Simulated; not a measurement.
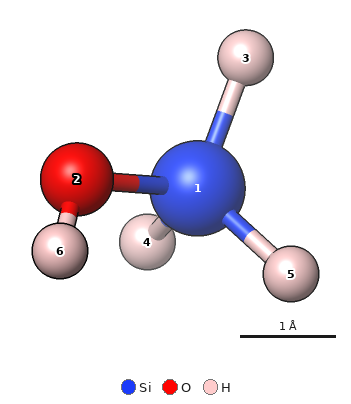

**Figure 1.** The structure as given in the input (ball-and-stick view, seen at a tilt; atoms are numbered from 1 in the order of the input). Bond lengths as drawn: H–O 0.97 Å, H–Si 1.47 to 1.48 Å and O–Si 1.72 Å.

**Run report: SiH₄O, geometry relaxation**

System: SiH₄O.
Method: RKS PBE0-D4/def2-TZVP.

Figures and captions count atoms from 1; the log counts them from 0 in places.

**What the program printed**
```
Functional definition: PBE0
  name "PBE0"
  cite "Adamo & Barone, J. Chem. Phys. 110, 6158 (1999) doi:10.1063/1.478522"
  cite "Perdew, Burke & Ernzerhof, Phys. Rev. Lett. 77, 3865 (1996) doi:10.1103/PhysRevLett.77.3865"
  parent pbe
  parameter a = 0.25
  parameter kappa = 0.804
  parameter beta = 0.06672455060314922
  exchange = (1 - a)*pbe_x(kappa = kappa, mu = beta*pi^2/3) + a*exact_x
  correlation = pbe_c(beta = beta)
595 factors; their error is unknown
mean field evaluation 1: about -9981.9389 eV, gradient 5.1e1 eV
mean field evaluation 2: about -9972.7163 eV, gradient 8.6e1 eV
mean field evaluation 4: about -9986.0598 eV, gradient 1.2e0 eV
mean field evaluation 8: about -9986.1026 eV, gradient 1.8e-1 eV
mean field -9986.10260259 eV, -366.9825018216 hartree, gradient 4.7e-5 eV, S^2 0.000000; 0 other end points of the search recorded, 0 dependent functions left out
the calculation of the forces begins
reference -9986.10262882 eV, -366.9825027857 hartree; 13, 13 occupied and 79, 79 virtual orbitals, 595 factors
relax step   1: F+E_penalty+E_count = -9986.15531955 eV  Δ(F+E_penalty+E_count) = +0.000e0 eV  max|allowed force component| = 2.208e0 eV/Å  Δτ_max = 0.0000 Å  (23 SCF iters, accepted)
these checks for a lower state are left out or cut short: starts, cluster_reference, orbital_swaps, neighbouring_geometries, increment
595 factors; their error is unknown
mean field evaluation 16: about -9986.1369 eV, gradient 3.2e0 eV
mean field -9986.19886720 eV, -366.9860394808 hartree, gradient 9.6e-6 eV, S^2 0.000000; 0 other end points of the search recorded, 0 dependent functions left out
the calculation of the forces begins
reference -9986.19889314 eV, -366.9860404341 hartree; 13, 13 occupied and 79, 79 virtual orbitals, 595 factors
relax step   2: F+E_penalty+E_count = -9986.25167076 eV  Δ(F+E_penalty+E_count) = -9.635e-2 eV  max|allowed force component| = 1.084e0 eV/Å  Δτ_max = 0.0878 Å  (27 SCF iters, accepted)
these checks for a lower state are left out or cut short: starts, cluster_reference, orbital_swaps, neighbouring_geometries, increment
595 factors; their error is unknown
mean field -9986.22522578 eV, -366.9870081408 hartree, gradient 9.3e-6 eV, S^2 0.000000; 0 other end points of the search recorded, 0 dependent functions left out
the calculation of the forces begins
reference -9986.22525144 eV, -366.9870090840 hartree; 13, 13 occupied and 79, 79 virtual orbitals, 595 factors
relax step   3: F+E_penalty+E_count = -9986.27824431 eV  Δ(F+E_penalty+E_count) = -2.657e-2 eV  max|allowed force component| = 9.104e-2 eV/Å  Δτ_max = 0.0387 Å  (28 SCF iters, accepted)
these checks for a lower state are left out or cut short: starts, cluster_reference, orbital_swaps, neighbouring_geometries, increment
595 factors; their error is unknown
mean field evaluation 32: about -9986.2267 eV, gradient 1.8e-1 eV
mean field -9986.22677110 eV, -366.9870649305 hartree, gradient 9.2e-6 eV, S^2 0.000000; 0 other end points of the search recorded, 0 dependent functions left out
the calculation of the forces begins
reference -9986.22679680 eV, -366.9870658746 hartree; 13, 13 occupied and 79, 79 virtual orbitals, 595 factors
relax step   4: F+E_penalty+E_count = -9986.27977885 eV  Δ(F+E_penalty+E_count) = -1.535e-3 eV  max|allowed force component| = 4.667e-2 eV/Å  Δτ_max = 0.0160 Å  (27 SCF iters, accepted)
these checks for a lower state are left out or cut short: starts, cluster_reference, orbital_swaps, neighbouring_geometries, increment
595 factors; their error is unknown
mean field -9986.23252415 eV, -366.9872763511 hartree, gradient 1.3e-5 eV, S^2 0.000000; 0 other end points of the search recorded, 0 dependent functions left out
the calculation of the forces begins
reference -9986.23255000 eV, -366.9872773008 hartree; 13, 13 occupied and 79, 79 virtual orbitals, 595 factors
relax step   5: F+E_penalty+E_count = -9986.28552837 eV  Δ(F+E_penalty+E_count) = -5.750e-3 eV  max|allowed force component| = 3.440e-2 eV/Å  Δτ_max = 0.1236 Å  (27 SCF iters, accepted)
these checks for a lower state are left out or cut short: starts, cluster_reference, orbital_swaps, neighbouring_geometries, increment
595 factors; their error is unknown
mean field -9986.23248960 eV, -366.9872750814 hartree, gradient 8.3e-6 eV, S^2 0.000000; 0 other end points of the search recorded, 0 dependent functions left out
the calculation of the forces begins
reference -9986.23251550 eV, -366.9872760330 hartree; 13, 13 occupied and 79, 79 virtual orbitals, 595 factors
relax step   6: F+E_penalty+E_count = -9986.28549059 eV  Δ(F+E_penalty+E_count) = +3.778e-5 eV  max|allowed force component| = 2.034e-1 eV/Å  Δτ_max = 0.0185 Å  (28 SCF iters, rejected (line search))
these checks for a lower state are left out or cut short: starts, cluster_reference, orbital_swaps, neighbouring_geometries, increment
595 factors; their error is unknown
mean field -9986.23284630 eV, -366.9872881898 hartree, gradient 8.5e-6 eV, S^2 0.000000; 0 other end points of the search recorded, 0 dependent functions left out
the calculation of the forces begins
reference -9986.23287216 eV, -366.9872891400 hartree; 13, 13 occupied and 79, 79 virtual orbitals, 595 factors
relax step   7: F+E_penalty+E_count = -9986.28584549 eV  Δ(F+E_penalty+E_count) = -3.171e-4 eV  max|allowed force component| = 1.181e-2 eV/Å  Δτ_max = 0.0088 Å  (28 SCF iters, accepted)
these checks for a lower state are left out or cut short: starts, cluster_reference, orbital_swaps, neighbouring_geometries, increment
595 factors; their error is unknown
mean field evaluation 64: about -9986.2332 eV, gradient 8.3e-6 eV
mean field -9986.23324651 eV, -366.9873028974 hartree, gradient 8.3e-6 eV, S^2 0.000000; 0 other end points of the search recorded, 0 dependent functions left out
the calculation of the forces begins
reference -9986.23327243 eV, -366.9873038499 hartree; 13, 13 occupied and 79, 79 virtual orbitals, 595 factors
relax step   8: F+E_penalty+E_count = -9986.28624514 eV  Δ(F+E_penalty+E_count) = -3.996e-4 eV  max|allowed force component| = 3.509e-3 eV/Å  Δτ_max = 0.0308 Å  (27 SCF iters, accepted)
these checks for a lower state are left out or cut short: starts, cluster_reference, orbital_swaps, neighbouring_geometries, increment
595 factors; their error is unknown
mean field -9986.23327238 eV, -366.9873038479 hartree, gradient 8.4e-6 eV, S^2 0.000000; 0 other end points of the search recorded, 0 dependent functions left out
the calculation of the forces begins
reference -9986.23329832 eV, -366.9873048014 hartree; 13, 13 occupied and 79, 79 virtual orbitals, 595 factors
relax step   9: F+E_penalty+E_count = -9986.28627193 eV  Δ(F+E_penalty+E_count) = -2.679e-5 eV  max|allowed force component| = 3.071e-2 eV/Å  Δτ_max = 0.0132 Å  (27 SCF iters, accepted)
these checks for a lower state are left out or cut short: starts, cluster_reference, orbital_swaps, neighbouring_geometries, increment
595 factors; their error is unknown
mean field -9986.23328656 eV, -366.9873043690 hartree, gradient 6.1e-6 eV, S^2 0.000000; 0 other end points of the search recorded, 0 dependent functions left out
the calculation of the forces begins
reference -9986.23331250 eV, -366.9873053224 hartree; 13, 13 occupied and 79, 79 virtual orbitals, 595 factors
relax step  10: F+E_penalty+E_count = -9986.28628550 eV  Δ(F+E_penalty+E_count) = -1.357e-5 eV  max|allowed force component| = 2.866e-3 eV/Å  Δτ_max = 0.0013 Å  (20 SCF iters, accepted)
```

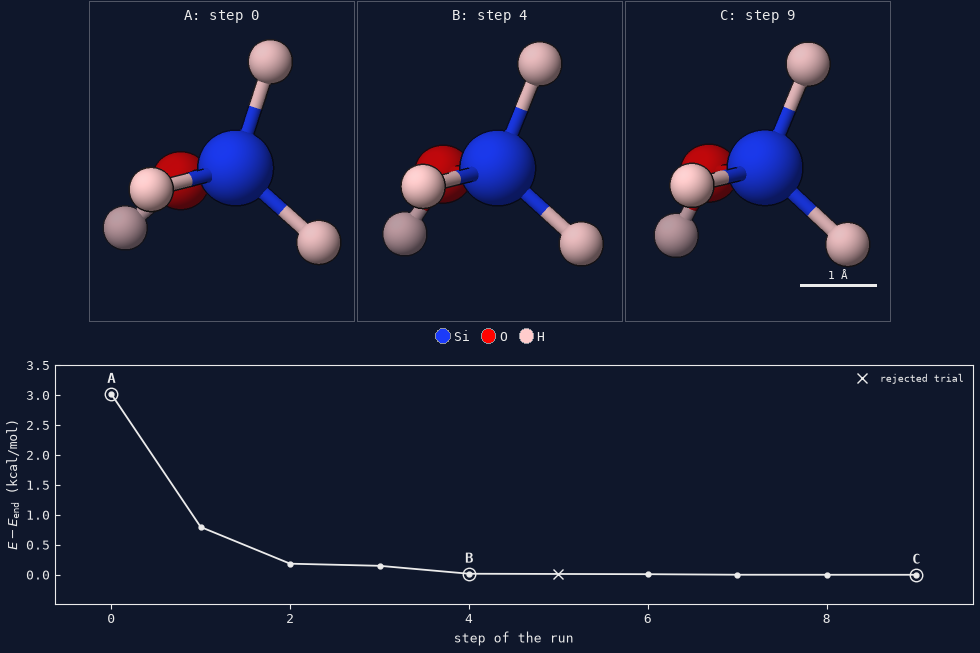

**Figure 2.** Frames of the relaxation (ball-and-stick view, seen at a tilt) above the curves, on which the letters mark them (the first geometry is step 0 here and step 1 in the log).

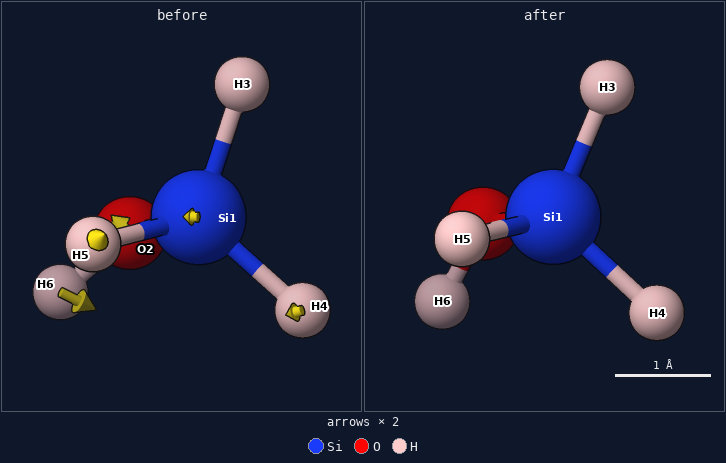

**Figure 3.** Before (left) and after (right) the relaxation, at one scale (ball-and-stick view, seen at a tilt). The yellow arrows give the displacements, magnified 2 times. H6 moves most after the best rigid fit: 0.24 Å. Largest moves by element: H 0.24 Å, O 0.15 Å, Si 0.09 Å. Among the contacts that change: Si1–O2 1.717 → 1.648 Å, Si1–H4 1.475 → 1.489 Å, Si1–H5 1.480 → 1.489 Å, O2–H6 0.966 → 0.957 Å. Among the angles that change: O2–Si1–H5 103.6° → 111.7°, H4–Si1–H5 111.9° → 107.9°, H3–Si1–H4 113.3° → 109.8°. The energy falls by 3.02 kcal/mol in 9 geometry steps. Largest force component: 2.2 eV/Å at the start, 0.0029 eV/Å at the end. The line search rejected the trial step at point 5 (counted from 0) and went back. (Atoms are counted from 1 in the order of the input.)

```
595 factors; their error is unknown
mean field -9986.23328656 eV, -366.9873043690 hartree, gradient 9.2e-6 eV, S^2 0.000000; 1 other end points of the search recorded, 0 dependent functions left out
the calculation of the forces begins
reference -9986.23331250 eV, -366.9873053224 hartree; 13, 13 occupied and 79, 79 virtual orbitals, 595 factors
Total energy: -9986.28631144 eV, -366.9892529974 hartree
Atom 0 at     1.256167    -0.021392     0.671554 Å, force     0.001779     0.002866     0.001079 eV/Å
Atom 1 at    -0.303045    -0.539839     0.548549 Å, force    -0.001787     0.002273     0.001402 eV/Å
Atom 2 at     1.197406     1.278460     1.377842 Å, force    -0.000444    -0.000740    -0.000131 eV/Å
Atom 3 at     1.882942     0.158756    -0.666991 Å, force    -0.000035    -0.001206    -0.000139 eV/Å
Atom 4 at     2.094619    -0.979024     1.444168 Å, force    -0.000014    -0.000609    -0.000733 eV/Å
Atom 5 at    -0.463613    -1.377592     0.113634 Å, force     0.000502    -0.002584    -0.001478 eV/Å
Dipole moment:     0.060806    -0.240378    -0.135469 e Å
```

**Trajectory as extended XYZ (Å, eV, eV/Å), 10 frames, from step=1 to step=10**
```
6
Properties=species:S:1:pos:R:3:forces:R:3 step=1 energy=-9986.15532
Si    1.3142    0.0406    0.6309   -2.2085  -1.3223  -0.1386
O    -0.2913   -0.5224    0.4021    1.0815   0.4213   0.0903
H     1.1922    1.2795    1.4175    0.1176   0.1557  -0.0071
H     1.9493    0.2440   -0.6844    0.2272   0.1390  -0.0628
H     1.9606   -1.0514    1.3926    0.4370   0.1104   0.0699
H    -0.4606   -1.4709    0.3300    0.3451   0.4959   0.0484
6
Properties=species:S:1:pos:R:3:forces:R:3 step=2 energy=-9986.25167
Si    1.2745   -0.0056    0.6381   -1.0844  -0.3982  -0.1341
O    -0.3194   -0.5097    0.3963    0.9713   0.3074   0.1938
H     1.1945    1.2639    1.3921    0.0074   0.0188   0.0468
H     1.9554    0.2486   -0.6551    0.0429  -0.0414  -0.0465
H     2.0442   -1.0279    1.4056   -0.0381   0.0565  -0.0427
H    -0.4846   -1.4500    0.3118    0.1009   0.0568  -0.0172
6
Properties=species:S:1:pos:R:3:forces:R:3 step=3 energy=-9986.27824
Si    1.2528   -0.0086    0.6372    0.0858   0.0568   0.0292
O    -0.3027   -0.4981    0.4163   -0.0613  -0.0910   0.0315
H     1.1887    1.2602    1.3996    0.0227   0.0096  -0.0169
H     1.9431    0.2233   -0.6599    0.0063   0.0048  -0.0016
H     2.0354   -1.0216    1.4008   -0.0250   0.0063  -0.0040
H    -0.4528   -1.4359    0.2948   -0.0286   0.0134  -0.0383
6
Properties=species:S:1:pos:R:3:forces:R:3 step=4 energy=-9986.27978
Si    1.2524   -0.0080    0.6404    0.0246   0.0208   0.0070
O    -0.3051   -0.5029    0.4290   -0.0051  -0.0467   0.0314
H     1.1960    1.2653    1.3956   -0.0020  -0.0006  -0.0082
H     1.9392    0.2222   -0.6592   -0.0004  -0.0072  -0.0038
H     2.0346   -1.0199    1.4040   -0.0046   0.0048   0.0029
H    -0.4526   -1.4373    0.2788   -0.0125   0.0288  -0.0293
6
Properties=species:S:1:pos:R:3:forces:R:3 step=5 energy=-9986.28553
Si    1.2562   -0.0166    0.6622    0.0205   0.0003   0.0027
O    -0.3041   -0.5250    0.5161   -0.0073   0.0127   0.0151
H     1.1954    1.2770    1.3830    0.0086  -0.0239  -0.0149
H     1.9016    0.1785   -0.6675   -0.0120  -0.0092   0.0344
H     2.0759   -0.9946    1.4337   -0.0117   0.0316  -0.0198
H    -0.4605   -1.4000    0.1612    0.0019  -0.0114  -0.0175
6
Properties=species:S:1:pos:R:3:forces:R:3 step=6 energy=-9986.28549 accepted=F
Si    1.2558   -0.0165    0.6654   -0.0096  -0.0215  -0.0018
O    -0.3046   -0.5298    0.5295   -0.0368  -0.1812  -0.0868
H     1.1992    1.2788    1.3806   -0.0035  -0.0046  -0.0031
H     1.8963    0.1720   -0.6659   -0.0084  -0.0031   0.0060
H     2.0790   -0.9887    1.4360    0.0133   0.0071   0.0032
H    -0.4611   -1.3964    0.1431    0.0450   0.2034   0.0825
6
Properties=species:S:1:pos:R:3:forces:R:3 step=7 energy=-9986.28585
Si    1.2555   -0.0169    0.6638   -0.0018  -0.0072   0.0006
O    -0.3048   -0.5275    0.5218    0.0004   0.0097   0.0099
H     1.1974    1.2767    1.3817   -0.0004  -0.0012  -0.0025
H     1.8988    0.1746   -0.6654   -0.0043  -0.0028   0.0018
H     2.0780   -0.9904    1.4340    0.0044   0.0045   0.0020
H    -0.4604   -1.3971    0.1529    0.0017  -0.0029  -0.0118
6
Properties=species:S:1:pos:R:3:forces:R:3 step=8 energy=-9986.28624
Si    1.2559   -0.0201    0.6692   -0.0010   0.0035   0.0024
O    -0.3041   -0.5355    0.5408    0.0027  -0.0027   0.0007
H     1.1974    1.2779    1.3790    0.0004  -0.0004  -0.0005
H     1.8875    0.1634   -0.6665   -0.0012  -0.0019  -0.0006
H     2.0896   -0.9826    1.4410    0.0009   0.0000   0.0004
H    -0.4618   -1.3837    0.1253   -0.0018   0.0015  -0.0024
6
Properties=species:S:1:pos:R:3:forces:R:3 step=9 energy=-9986.28627
Si    1.2559   -0.0210    0.6717    0.0018  -0.0010   0.0000
O    -0.3036   -0.5392    0.5489   -0.0028  -0.0307  -0.0161
H     1.1973    1.2788    1.3782    0.0010  -0.0008  -0.0010
H     1.8827    0.1579   -0.6670   -0.0013   0.0018   0.0010
H     2.0944   -0.9794    1.4435   -0.0015   0.0014   0.0008
H    -0.4623   -1.3778    0.1134    0.0028   0.0292   0.0154
6
Properties=species:S:1:pos:R:3:forces:R:3 step=10 energy=-9986.28629
Si    1.2562   -0.0214    0.6716    0.0018   0.0029   0.0011
O    -0.3030   -0.5398    0.5485   -0.0018   0.0023   0.0014
H     1.1974    1.2785    1.3778   -0.0004  -0.0007  -0.0001
H     1.8829    0.1588   -0.6670    0.0000  -0.0012  -0.0001
H     2.0946   -0.9790    1.4442    0.0000  -0.0006  -0.0007
H    -0.4636   -1.3776    0.1136    0.0005  -0.0026  -0.0015
```

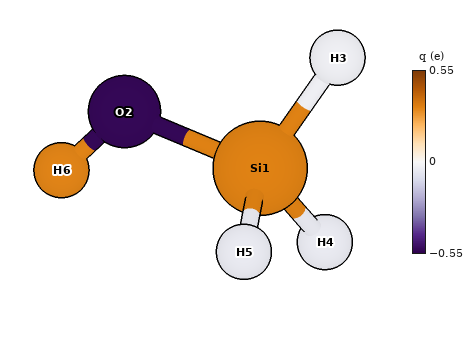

**Figure 4.** Mulliken charges, as the colour of each atom (ball-and-stick view, seen at a tilt; atoms are numbered from 1 in the order of the input; Mulliken charges depend strongly on the basis). By element: Si +0.33, O −0.53 and H −0.05 to +0.32 e.

This output came from the following input.

**Input file**
```yaml
crystal:
  periodic: [false, false, false]
  atoms:
    - {symbol: Si, position_ang: [1.314213, 0.040575, 0.630894]}
    - {symbol: O, position_ang: [-0.291289, -0.522383, 0.402149]}
    - {symbol: H, position_ang: [1.192234, 1.279524, 1.417472]}
    - {symbol: H, position_ang: [1.949326, 0.243991, -0.684372]}
    - {symbol: H, position_ang: [1.960626, -1.051442, 1.392599]}
    - {symbol: H, position_ang: [-0.460634, -1.470896, 0.330013]}
basis:
  gaussian: {orbitals: def2-TZVP}
hamiltonian: {xc: pbe0, dispersion: d4}
relax: {f_tol: 0.005, max_steps: 200}
```

Launched with:
```bash
dft run in.yaml --threads 8 --pin off --events-out ev --progress --plain --max-ram 19148MiB
```

**Results in brief**

- outcome: converged
- total energy: −9986.2863 eV
- mean-field energy: −9986.2333 eV
- dispersion energy: −0.0530 eV
- SCF solution under orbital rotations: stable
- largest force (length of the vector) at the end: 0.004 eV/Å
- dipole moment: 1.36 D
- hardware: 8 threads of Intel Xeon, 31 GiB of memory available, shared host
- wall time: 2 s (CPU time 11 s)
- peak memory: 0.56 GiB
